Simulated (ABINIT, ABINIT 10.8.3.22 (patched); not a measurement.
# NaF (Villiaumite): making up for missing bands

Wanted: gap and time of NaF (Villiaumite) with truncated and completed band sums.

Program: ABINIT 10.8.3.22 (patched build). Level of theory: PBEsol and many-body steps on it, plane waves. Results are calculated unless marked as measured.

## 1. Starting point

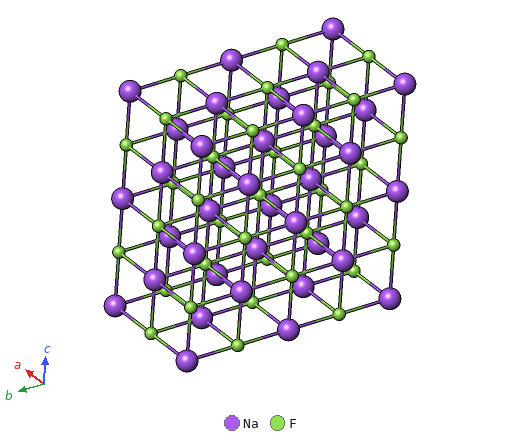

The starting structure, seen from a free direction (sodium purple, fluorine green). 1×2×2 cells are drawn. This picture shows the conventional cell, with its axes. Some periodic images of atoms are drawn too.

Coordinates:

```cif
data_structure
_symmetry_space_group_name_H-M 'P 1'
_symmetry_Int_Tables_number 1
_cell_length_a 3.2810
_cell_length_b 3.2810
_cell_length_c 3.2810
_cell_angle_alpha 60.000
_cell_angle_beta 60.000
_cell_angle_gamma 60.000
_cell_volume 24.97
loop_
_atom_site_label
_atom_site_type_symbol
_atom_site_fract_x
_atom_site_fract_y
_atom_site_fract_z
_atom_site_occupancy
Na1 Na 0.00000 0.00000 0.00000 1
F2 F 0.50000 0.50000 0.50000 1
```

The cell and positions come from the Crystallography Open Database and are kept as given unless a step says otherwise.

## 2. Empty states on the mesh, 4×4×4 mesh, 46 bands

This step: ABINIT 10.8.3.22 (patched build); DFT, PBEsol, plane waves, norm-conserving pseudopotentials.

The sums over transitions need many empty states on a uniform mesh; this step solves for them.

run.abi reads:

```
acell 3*1.0 Angstrom
rprim 
  -0.000000000000 2.320000000000 2.320000000000
  2.320000000000 -0.000000000000 2.320000000000
  2.320000000000 2.320000000000 -0.000000000000
ntypat 2
znucl 11 9
natom 2
typat 1 2
xred 
  0.000000000000 0.000000000000 0.000000000000
  0.500000000000 0.500000000000 0.500000000000
pp_dirpath "pseudos"
pseudos "Na.upf, F.upf"
ecut 38
ngkpt 4 4 4
nshiftk 1
shiftk 0 0 0
kptopt 1
chksymbreak 0
iscf -2
irdden 1
istwfk *1
nband 46
nbdbuf 4
tolwfr 1e-09
nstep 60
prtvol 0
indata_prefix "in"
outdata_prefix "out"
tmpdata_prefix "tmp"
```

Started as:

```
$ abinit run.abi > log
```

Numbers of over 12 decimals in the logs are rounded to 6 here.

The program printed:

```text
.Version 10.8.3.22 of ABINIT. v10.8.2 released Aug 2026.

 Symmetries : space group Fm -3 m (#225); Bravais cF (face-center cubic)
[... echo of the input left out ...]
== DATASET  1 ==================================================================
-   mpi_nproc: 1, omp_nthreads: -1 (-1 if OMP is not activated)

--- !DatasetInfo
iteration_state: {dtset: 1, }
dimensions: {natom: 2, nkpt: 8, mband: 46, nsppol: 1, nspinor: 1, nspden: 1, mpw: 1917, }
cutoff_energies: {ecut:  38.0, pawecutdg:  -1.0, }
[...]
1.71396    1.75774    1.86203    1.86203    1.88699    1.88699    1.88699    2.19636
   2.19636    2.32142    2.32142    2.32142    2.41339    2.41339    2.41339    2.59027
   2.59027    2.59027    2.63287    2.63287    2.63287    2.68013
 prteigrs : prtvol=0 or 1, do not print more k-points.

== END DATASET(S) ==============================================================
================================================================================

 -outvars: echo values of variables after computation  --------
            nband          46
             nkpt           8
          spgroup         225
 [... the other variables as echoed above ...]

 Calculation completed.
```

Elapsed: 9.5 s, on 1 MPI rank of Arm Neoverse V2, shared host; peak memory 0.07 GiB.

Numbers from this step:

```yaml
gap: 6.181 eV
k_of_the_valence_top: 0, 0, 0
k_of_the_conduction_bottom: 0, 0, 0
least_direct_gap: 6.181 eV
k_points_computed: 8
lowest_point_of_the_top_converged_band_above_the_valence_top: 67.0480 eV
```

On this mesh the gap is 6.181 eV.

The density comes from a self-consistent run that is not shown.

## 3. Screening, 4×4×4 mesh, 42 bands, screening to 152.4 eV

The RPA dielectric matrix is built and inverted for each q.

This step: RPA screening on PBEsol, plane waves, norm-conserving pseudopotentials.

Edit run.abi of step 2 so:

```diff
@@ -20,10 +20,11 @@
 chksymbreak 0
-iscf -2
-irdden 1
 istwfk *1
-nband 46
-nbdbuf 4
-tolwfr 1e-09
-nstep 60
-prtvol 0
+occopt 1
+irdwfk 1
+optdriver 3
+nband 42
+ecuteps 5.6
+inclvkb 2
+awtr 1
+symchi 1
 indata_prefix "in"
```

Started as:

```
$ abinit run.abi > log
```

The program printed:

```text
.Version 10.8.3.22 of ABINIT. v10.8.2 released Aug 2026.

 Symmetries : space group Fm -3 m (#225); Bravais cF (face-center cubic)
[... echo of the input left out ...]
== DATASET  1 ==================================================================
-   mpi_nproc: 1, omp_nthreads: -1 (-1 if OMP is not activated)

--- !DatasetInfo
iteration_state: {dtset: 1, }
dimensions: {natom: 2, nkpt: 8, mband: 42, nsppol: 1, nspinor: 1, nspden: 1, mpw: 1917, }
cutoff_energies: {ecut:  38.0, pawecutdg:  -1.0, }
electrons: {nelect:   1.60000000E+01, charge:   0.00000000E+00, occopt:   1.00000000E+00, tsmear:   1.00000000E-02, }

 SCREENING: Calculation of the susceptibility and dielectric matrices

 Based on a program developped by R.W. Godby, V. Olevano, G. Onida, and L. Reining.
 Incorporated in ABINIT by V. Olevano, G.-M. Rignanese, and M. Torrent.
.Using double precision arithmetic ; gwpc =  8

[... cell and pseudopotentials left out ...]
--------------------------------------------------------------------------------

 ==== K-mesh for the wavefunctions ====
 Number of points in the irreducible wedge :     8
[... list of points left out ...]
 Together with 48 symmetry operations and time-reversal symmetry
 yields    64 points in the full Brillouin Zone.

 ==== Q-mesh for the screening function ====
 Number of points in the irreducible wedge :     8
[... list of points left out ...]
 Together with 48 symmetry operations and time-reversal symmetry
 yields    64 points in the full Brillouin Zone.

 setmesh: FFT mesh size selected  =    24x   24x   24
          total number of points  =        13824

 vcoul_init : cutoff-mode = AUXILIARY_FUNCTION
 q-points for optical limit:   1
     1)      0.000010    0.000020    0.000030

- screening: taking advantage of time-reversal symmetry
- Maximum band index for partially occupied states nbvw = 8
- Remaining bands to be divided among processors   nbcw = 34
- Number of bands treated by each node ~34

 Number of electrons calculated from density =   16.0000; Expected =   16.0000
 average of density, n =  0.094936
 r_s =    1.3599
 omega_plasma =   29.7215 [eV]

 calculating chi0 at frequencies [eV] :
  1    0.000000E+00    0.000000E+00
  2    0.000000E+00    2.972147E+01

--------------------------------------------------------------------------------
  q-point number  1        q = ( 0.000000, 0.000000, 0.000000) [r.l.u.]
--------------------------------------------------------------------------------
[... chi0 elements left out ...]
 For q-point:  0.000010 0.000020 0.000030
  dielectric constant =   1.8196
  dielectric constant without local fields =   1.9093

  Average fulfillment of the sum rule on Im[epsilon] for q-point    1 :     37.96  [%]
[... wings left out ...]
  q-point number  2        q = ( 0.250000, 0.000000, 0.000000) [r.l.u.]
--------------------------------------------------------------------------------
[... chi0 elements left out ...]
  Average fulfillment of the sum rule on Im[epsilon] for q-point    2 :     54.23  [%]

 [... 6 further q-points ...]
```

Wall time 9.5 s (1 MPI rank); peak memory 0.15 GiB.

Numbers from this step:

* ε∞ with local fields, on this mesh, along the program's q direction: 1.820
* the same without local fields: 1.909
* plasma frequency: 29.72 eV
* plane waves in the screening matrix: 113

Local fields lower ε∞ by 5 %. On a Γ-centred mesh this coarse the value itself is usually too large, while a short band sum pulls it down.

## 4. 42 bands

The self-energy is evaluated for the states that the input lists, and the levels follow from it, in one-shot runs by the linearised quasiparticle equation.

This step: G0W0 on PBEsol, plane waves, norm-conserving pseudopotentials.

Edit run.abi of step 3 so:

```diff
@@ -23,8 +23,15 @@
 irdwfk 1
-optdriver 3
+optdriver 4
 nband 42
+gwcalctyp 0
+ecutsigx 38
+symsigma 1
+nkptgw 1
+kptgw 
+  0.0000000000 0.0000000000 0.0000000000
+bdgw 
+  6 12
 ecuteps 5.6
-inclvkb 2
-awtr 1
-symchi 1
+irdscr 1
+ppmodel 1
 indata_prefix "in"
```

Started as:

```
$ abinit run.abi > log
```

The program printed:

```text
.Version 10.8.3.22 of ABINIT. v10.8.2 released Aug 2026.

 Symmetries : space group Fm -3 m (#225); Bravais cF (face-center cubic)
[... echo of the input left out ...]
== DATASET  1 ==================================================================
-   mpi_nproc: 1, omp_nthreads: -1 (-1 if OMP is not activated)

--- !DatasetInfo
iteration_state: {dtset: 1, }
dimensions: {natom: 2, nkpt: 8, mband: 42, nsppol: 1, nspinor: 1, nspden: 1, mpw: 1917, }
cutoff_energies: {ecut:  38.0, pawecutdg:  -1.0, }
electrons: {nelect:   1.60000000E+01, charge:   0.00000000E+00, occopt:   1.00000000E+00, tsmear:   1.00000000E-02, }

 SIGMA: Calculation of the GW corrections

 Based on a program developped by R.W. Godby, V. Olevano, G. Onida, and L. Reining.
 Incorporated in ABINIT by V. Olevano, G.-M. Rignanese, and M. Torrent.
.Using double precision arithmetic ; gwpc =  8

[... cell and pseudopotentials left out ...]
--------------------------------------------------------------------------------

 ==== K-mesh for the wavefunctions ====
 Number of points in the irreducible wedge :     8
[... list of points left out ...]
 Together with 48 symmetry operations and time-reversal symmetry
 yields    64 points in the full Brillouin Zone.

 ==== Q-mesh for screening function ====
 Number of points in the irreducible wedge :     8
[... list of points left out ...]
 Together with 48 symmetry operations and time-reversal symmetry
 yields    64 points in the full Brillouin Zone.

 vcoul_init : cutoff-mode = AUXILIARY_FUNCTION
 q-points for optical limit:   1
     1)      0.000010    0.000020    0.000030
 setmesh: FFT mesh size selected  =    36x   36x   36
          total number of points  =        46656

 Number of electrons calculated from density =   16.0000; Expected =   16.0000
 average of density, n =  0.094936
 r_s =    1.3599
 omega_plasma =   29.7215 [eV]

 === KS Band Gaps ===
  >>>> For spin  1
   Minimum direct gap =   6.1803 [eV], located at k-point      :   0.0000  0.0000  0.0000
   Fundamental gap    =   6.1803 [eV], Top of valence bands at :   0.0000  0.0000  0.0000
                                       Bottom of conduction at :   0.0000  0.0000  0.0000
 SIGMA fundamental parameters:
 PLASMON POLE MODEL  1
 number of plane-waves for SigmaX                 1917
 number of plane-waves for SigmaC and W            113
 number of plane-waves for wavefunctions          1917
 number of bands                                    42
 number of independent spin polarizations            1
 number of spinorial components                      1
 number of k-points in IBZ                           8
 number of q-points in IBZ                           8
 number of symmetry operations                      48
 number of k-points in BZ                           64
 number of q-points in BZ                           64
 number of frequencies for dSigma/dE                 9
 frequency step for dSigma/dE [eV]                0.25
 number of omega for Sigma on real axis              0
 max omega for Sigma on real axis  [eV]           0.00
 zcut for avoiding poles [eV]                     0.10

 EPSILON^-1 parameters (SCR file):
 dimension of the eps^-1 matrix on file            113
 dimension of the eps^-1 matrix used               113
 number of plane-waves for wavefunctions          1917
 number of bands                                    42
 number of q-points in IBZ                           8
 number of frequencies                               2
 number of real frequencies                          1
 number of imag frequencies                          1

 matrix elements of self-energy operator (all in [eV])

 Perturbative Calculation

--- !SelfEnergy_ee
iteration_state: {dtset: 1, }
kpoint     : [   0.000,    0.000,    0.000, ]
spin       : 1
KS_gap     :    6.180
QP_gap     :   10.439
Delta_QP_KS:    4.259
data: !SigmaeeData |
     Band     E0 <VxcDFT>   SigX SigC(E0)      Z dSigC/dE  Sig(E)    E-E0       E
        6  -1.485 -22.214 -30.057   4.710   0.823  -0.216 -24.791  -2.577  -4.062
        7  -1.485 -22.214 -30.057   4.710   0.823  -0.216 -24.791  -2.577  -4.062
        8  -1.485 -22.214 -30.057   4.710   0.823  -0.216 -24.791  -2.577  -4.062
        9   4.696  -9.609  -5.258  -2.491   0.904  -0.106  -7.927   1.682   6.377
       10  17.416  -7.362  -2.141  -2.970   0.908  -0.101  -5.318   2.044  19.460
       11  17.416  -7.362  -2.141  -2.970   0.908  -0.101  -5.318   2.044  19.460
       12  17.416  -7.362  -2.141  -2.970   0.908  -0.101  -5.318   2.044  19.460

== END DATASET(S) ==============================================================
================================================================================

 -outvars: echo values of variables after computation  --------
           etotal      0.0000000000E+00
            nband          42
             nkpt           8
          spgroup         225
 [... the other variables as echoed above ...]

 Calculation completed.
```

Wall time 3.1 s (1 MPI rank); peak memory 0.16 GiB.

Numbers from this step:

* G0W0 gap on the points computed: 10.44 eV
* starting gap on the mesh: 6.181 eV
* k of the valence top: 0, 0, 0
* k of the conduction bottom: 0, 0, 0
* Z at the valence top: 0.823
* Z at the conduction bottom: 0.904
* least direct G0W0 gap on the computed points: 10.44 eV

The gap on the mesh goes from 6.18 eV to 10.44 eV, a correction of +4.26 eV.

## 5. Screening, 4×4×4 mesh, 16 bands, screening to 152.4 eV

This step: RPA screening on PBEsol, plane waves, norm-conserving pseudopotentials.

Edit run.abi of step 4 so:

```diff
@@ -23,15 +23,8 @@
 irdwfk 1
-optdriver 4
-nband 42
-gwcalctyp 0
-ecutsigx 38
-symsigma 1
-nkptgw 1
-kptgw 
-  0.0000000000 0.0000000000 0.0000000000
-bdgw 
-  6 12
+optdriver 3
+nband 16
 ecuteps 5.6
-irdscr 1
-ppmodel 1
+inclvkb 2
+awtr 1
+symchi 1
 indata_prefix "in"
```

Started as:

```
$ abinit run.abi > log
```

The program printed:

```text
.Version 10.8.3.22 of ABINIT. v10.8.2 released Aug 2026.

 Symmetries : space group Fm -3 m (#225); Bravais cF (face-center cubic)
[... echo of the input left out ...]
== DATASET  1 ==================================================================
-   mpi_nproc: 1, omp_nthreads: -1 (-1 if OMP is not activated)

--- !DatasetInfo
iteration_state: {dtset: 1, }
dimensions: {natom: 2, nkpt: 8, mband: 16, nsppol: 1, nspinor: 1, nspden: 1, mpw: 1917, }
cutoff_energies: {ecut:  38.0, pawecutdg:  -1.0, }
electrons: {nelect:   1.60000000E+01, charge:   0.00000000E+00, occopt:   1.00000000E+00, tsmear:   1.00000000E-02, }

 SCREENING: Calculation of the susceptibility and dielectric matrices

 Based on a program developped by R.W. Godby, V. Olevano, G. Onida, and L. Reining.
 Incorporated in ABINIT by V. Olevano, G.-M. Rignanese, and M. Torrent.
.Using double precision arithmetic ; gwpc =  8

[... cell and pseudopotentials left out ...]
--------------------------------------------------------------------------------

 ==== K-mesh for the wavefunctions ====
 Number of points in the irreducible wedge :     8
[... list of points left out ...]
 Together with 48 symmetry operations and time-reversal symmetry
 yields    64 points in the full Brillouin Zone.

 ==== Q-mesh for the screening function ====
 Number of points in the irreducible wedge :     8
[... list of points left out ...]
 Together with 48 symmetry operations and time-reversal symmetry
 yields    64 points in the full Brillouin Zone.

 setmesh: FFT mesh size selected  =    24x   24x   24
          total number of points  =        13824

 vcoul_init : cutoff-mode = AUXILIARY_FUNCTION
 q-points for optical limit:   1
     1)      0.000010    0.000020    0.000030

- screening: taking advantage of time-reversal symmetry
- Maximum band index for partially occupied states nbvw = 8
- Remaining bands to be divided among processors   nbcw = 8
- Number of bands treated by each node ~8

 Number of electrons calculated from density =   16.0000; Expected =   16.0000
 average of density, n =  0.094936
 r_s =    1.3599
 omega_plasma =   29.7215 [eV]

 calculating chi0 at frequencies [eV] :
  1    0.000000E+00    0.000000E+00
  2    0.000000E+00    2.972147E+01

--------------------------------------------------------------------------------
  q-point number  1        q = ( 0.000000, 0.000000, 0.000000) [r.l.u.]
--------------------------------------------------------------------------------
[... chi0 elements left out ...]
 For q-point:  0.000010 0.000020 0.000030
  dielectric constant =   1.7405
  dielectric constant without local fields =   1.7902

  Average fulfillment of the sum rule on Im[epsilon] for q-point    1 :      8.87  [%]
[... wings left out ...]
  q-point number  2        q = ( 0.250000, 0.000000, 0.000000) [r.l.u.]
--------------------------------------------------------------------------------
[... chi0 elements left out ...]
  Average fulfillment of the sum rule on Im[epsilon] for q-point    2 :     22.20  [%]

 [... 6 further q-points ...]
```

It took 3.3 s on 1 MPI rank; peak memory 0.12 GiB.

Numbers from this step:

- ε∞ with local fields, on this mesh, along the program's q direction: 1.740
- the same without local fields: 1.790
- plasma frequency: 29.72 eV
- plane waves in the screening matrix: 113

(Part 1 of 2 ends here.)

[Paths, hosts, dates, memory and timing lines, banners, echoed tables and standing remarks are left out of the program output.]

[Logs are printed without paths, hosts, clocks, repeated set-up lines and the standing remarks that a program may print on its own settings, such as how far it seeks lower states.]

[Runs of the session that timed out or met a known fault of the program may be left out.]

[Hosts, paths, dates, database ids (printed as entryN), source tags and the programs' standing remarks are cut or masked in the printed files.]

[G0W0 gaps are taken among the corrected bands and points alone; a level outside them can change the order at an edge.]

[Where the unnamed code stands beside ABINIT at settings called matched, ABINIT's density can come from a denser mesh and the files from another edition; pairs whose starting gaps differed by over 0.03 eV were left out, so agreement reads better than it is.]
